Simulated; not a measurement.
```
CELL_PARAMETERS angstrom
3.24314 0.00000 0.00000
-1.62157 2.80864 0.00000
0.00000 0.00000 4.51607
ATOMIC_POSITIONS crystal
Mg 0.66667 0.33333 0.75000
Mg 0.33333 0.66667 0.25000
O 0.66667 0.33333 0.25000
O 0.33333 0.66667 0.75000
```

Space group P6₃/mmc; a structure from a database of computed crystals, not necessarily the ambient phase; computed pressure about 21 GPa in this cell.

Computed with an electronic-structure code, DFT PBE, scalar-relativistic, plane waves, PAW.

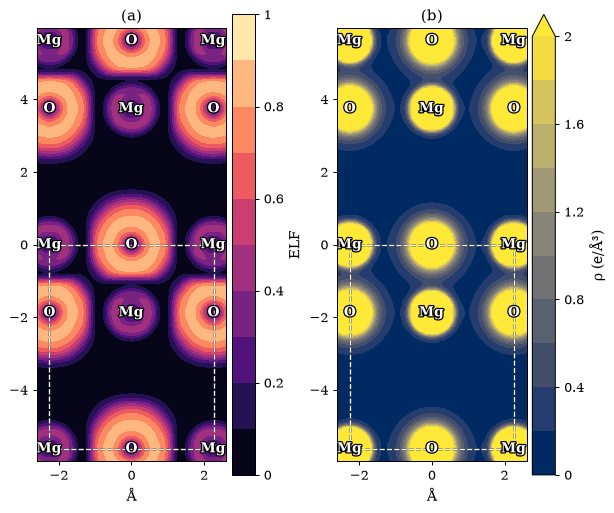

MgO. (a) ELF; (b) valence electron density on the (110) plane of the conventional cell.

The density is the valence pseudo-density of a PAW calculation; it isn't the true density close to the nuclei.

> What does the map show?

The section cuts through Mg and O sites.
Mg–O (1.87 Å): the density is about 0.56 e/Å³ at the midpoint; the ELF peaks at about 0.85 in the valence shell of O, 0.6 Å from its nucleus, and is about 0.35 at the midpoint: an ionic contact with no shared pair.
Between the atoms the lowest density in this plane is 0.03 e/Å³.

> Metal or insulator at this level of theory?

It is gapped, with a Kohn–Sham gap of 3.7 eV on the k-point mesh (the band edges may lie off the mesh, which would make the gap smaller).

Cost: the PBE single point behind this (4 atoms in its input) took 3.3 s of wall time on one thread of Arm Neoverse V2, with a peak memory of 0.32 GiB. Launch command: `dft run input.yaml --threads 1 --pin off --max-ram 2048MiB --backend cpu --events-out ev --progress --plain --runs-dir out`. The host was shared with other jobs. The program was a development build.
